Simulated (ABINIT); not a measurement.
# Match the bands to the compounds

GaP and GaAs in one structure type (F4̄3m), both from a PBE calculation by ABINIT. They differ in one element alone, P and As, which stand in one column of the periodic table. Each panel has its zero at its own valence-band top.

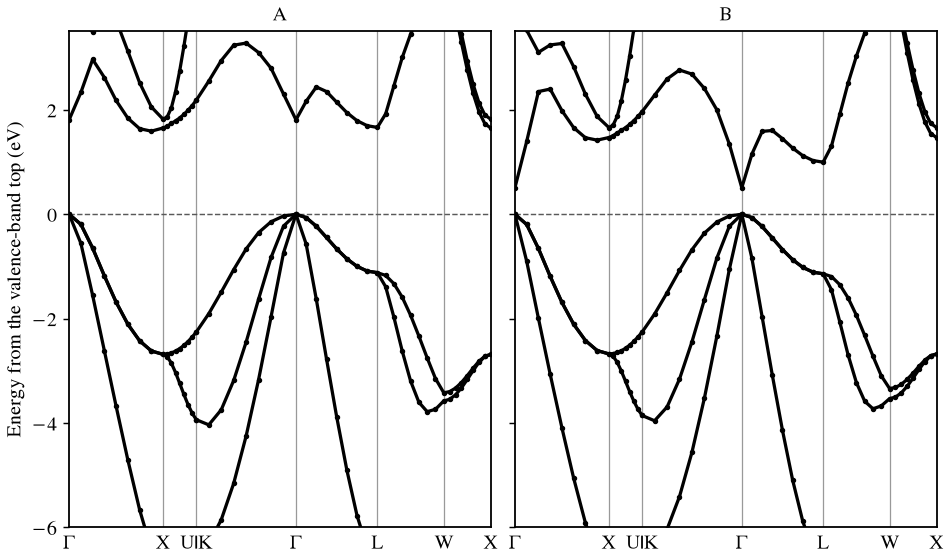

**Which panel shows which compound? The gap falls down the column in these runs.**

A is GaP and B is GaAs.

| compound | a (Å) | gap on the path (eV) | kind | valence top | conduction bottom |
| --- | --- | --- | --- | --- | --- |
| GaP | 5.45 | 1.59 | indirect | Γ | between X and Γ (about 12 % of the way from X) |
| GaAs | 5.65 | 0.51 | direct | Γ | Γ |

GaP is indirect and GaAs is direct. Spin–orbit coupling is left out, which matters most for the heaviest of them.

Measured cost of this study's runs, whether or not they are used above (ABINIT, PBE, 2 atoms, cutoff 45 Ha), all on 4 MPI ranks of Arm Neoverse V2, shared host:

| run | formula | k-mesh | wall time |
| --- | --- | --- | --- |
| SCF | GaP | 6×6×6 | 13 s |
| bands | GaP | – | 18 s |
| SCF | GaAs | 6×6×6 | 20 s |
| bands | GaAs | – | 23 s |

Each time is that of one step. Some steps read the files of earlier runs, which need not all be listed here.
